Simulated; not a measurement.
# Charge states of F_i in BaSnF₆

An F interstitial, placed in a void with 4 neighbours (F_i) in BaSnF₆ (R3̄), in a supercell of 64 atoms. The total energies were computed with LDA, at geometries from PBEsol. Formation energies are given with chemical potentials of the pure elements. For F this is the F-rich limit, where the defect costs the least; other conditions shift all charge states alike. The solid line is the lowest formation energy, dotted lines continue each charge state, and the slope is the charge.

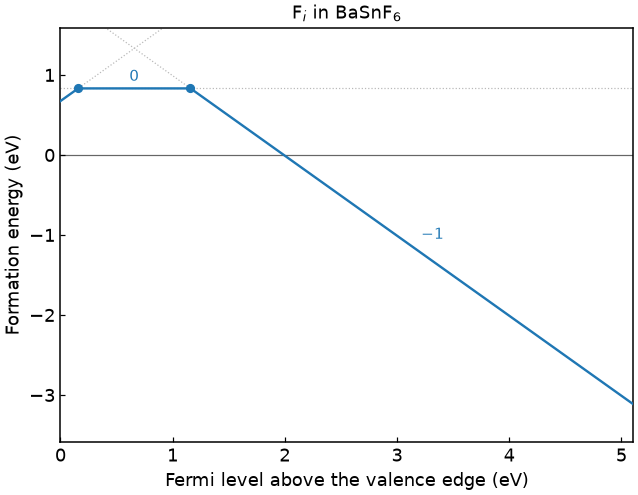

As the Fermi level rises through the gap, the lowest state goes +1 → 0 → −1. The transition levels are ε(+1/0) = 0.16 eV and ε(0/−1) = 1.16 eV above the valence edge. ε(+1/0) lies so close to a band edge that a cell of 64 atoms can't tell it from a shallow level. The formation energy is negative above about 2.0 eV; the crystal would take up the defect until the Fermi level leaves that range.

Charge states from +1 to −1 were run. Only this site was run; in some charge states another one may be lower. Charged states carry corrections for the periodic images and the potential's zero, of up to 0.29 eV. The gap of 5.11 eV is that of LDA, which is as a rule too small; with a hybrid functional levels can move by an eV or more too. Whether BaSnF₆ takes this structure at room conditions isn't tested here.

Measured cost of this study's runs, whether or not they are used above, all on 4 threads of Arm Neoverse V1, shared host:

| run | level | formula | atoms | charge | k-mesh | cutoff | wall time |
| --- | --- | --- | --- | --- | --- | --- | --- |
| SCF | LDA | Ba8Sn8F49 | 65 | -1 | 1×1×1 | 420 eV | 36 s |
| SCF and fields at the nuclei | LDA, spin-polarised | Ba8Sn8F49 | 65 | 0 | 1×1×1 | 420 eV | 1.7 min |
| SCF | LDA | Ba8Sn8F49 | 65 | +1 | 1×1×1 | 420 eV | 40 s |
| SCF and bands | LDA | BaSnF6 | 8 | 0 | 2×2×2 | 420 eV | 4.9 s |
| place-levels (post-processing) | LDA | Ba8Sn8F49 | 65 | 0 | – | – | 0.2 s |

Each time is that of one step. Some steps read the files of earlier runs, which need not all be listed here.
